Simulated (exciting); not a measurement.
# The Ba L₃ edge of BaLiF₃: the core exciton

BaLiF₃, cubic, space group Pm3̄m (No. 221), with a = 3.989 Å. The absorbing Ba atom has 12 F at 2.82 Å as nearest neighbours. The all-electron program exciting solved the Bethe–Salpeter equation for the Ba L₃ edge on LDA bands, with 36 empty bands on 3 × 3 × 3 k-points and a Lorentzian half width of 1.66 eV. The curves differ in how much of the interaction between the excited electron and the core hole they keep.

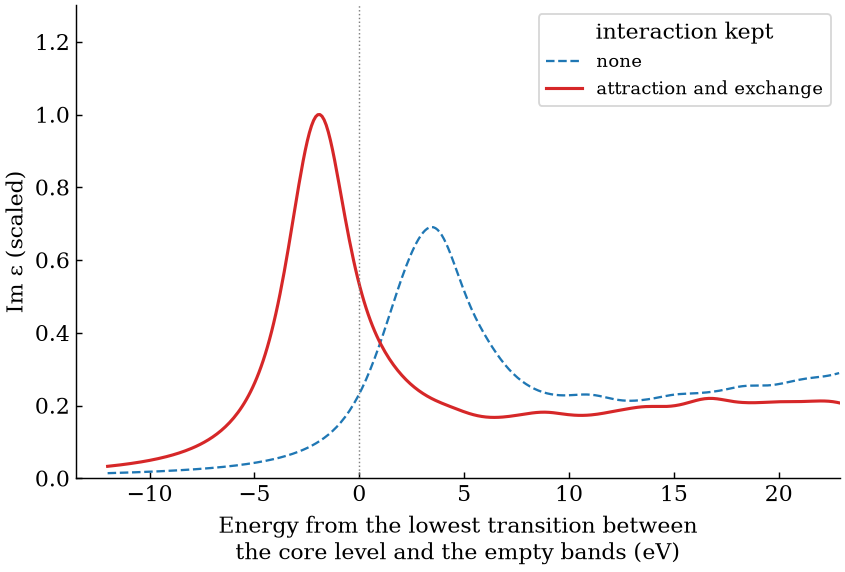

In the range drawn the curve without any interaction is highest at 3.5 eV, the one with the full interaction at −1.9 eV. Of the absorption drawn, the part below 3 eV rises from 26 to 57 %: the attraction between the electron and the hole moves weight down. The maximum at −1.9 eV lies under the onset: there the electron is bound to the core hole. On 27 k-points such energies aren't converged. Leaving out the exchange part of the interaction changes the curve by at most 1 % of its height. Small wiggles at higher energy come partly from the coarse mesh. Absolute edge energies aren't given, since Kohn–Sham levels miss them by far. The structure is taken as given: this run doesn't tell whether it is the form that the compound takes at room conditions.

Unless a measurement is named, the values are calculated.

Wall times in the study that this comes from, which may hold more runs than are used here (exciting, LDA, LAPW, BaLiF3, 5 atoms), on shared hosts:

| run | k-mesh | empty bands | hardware | runs | wall time |
| --- | --- | --- | --- | --- | --- |
| SCF | 4×4×4 | – | 2 MPI ranks of Intel Xeon at 2.50GHz (Skylake/Cascade Lake) | 2 | 87 s each |
| core-level BSE | 3×3×3 | 36 | 2 MPI ranks of Intel Xeon at 2.50GHz (Skylake/Cascade Lake) | 1 | 33 min |
| independent-particle core spectrum, from stored matrix elements | 3×3×3 | 36 | 2 threads of Intel Xeon at 2.50GHz (Skylake/Cascade Lake) | 1 | 4.5 s |
| core-level BSE without exchange, from stored matrix elements | 3×3×3 | 36 | 2 threads of Intel Xeon at 2.50GHz (Skylake/Cascade Lake) | 1 | 1.9 min |

Each time is that of one step. Some steps read the files of earlier runs, which need not all be listed here.
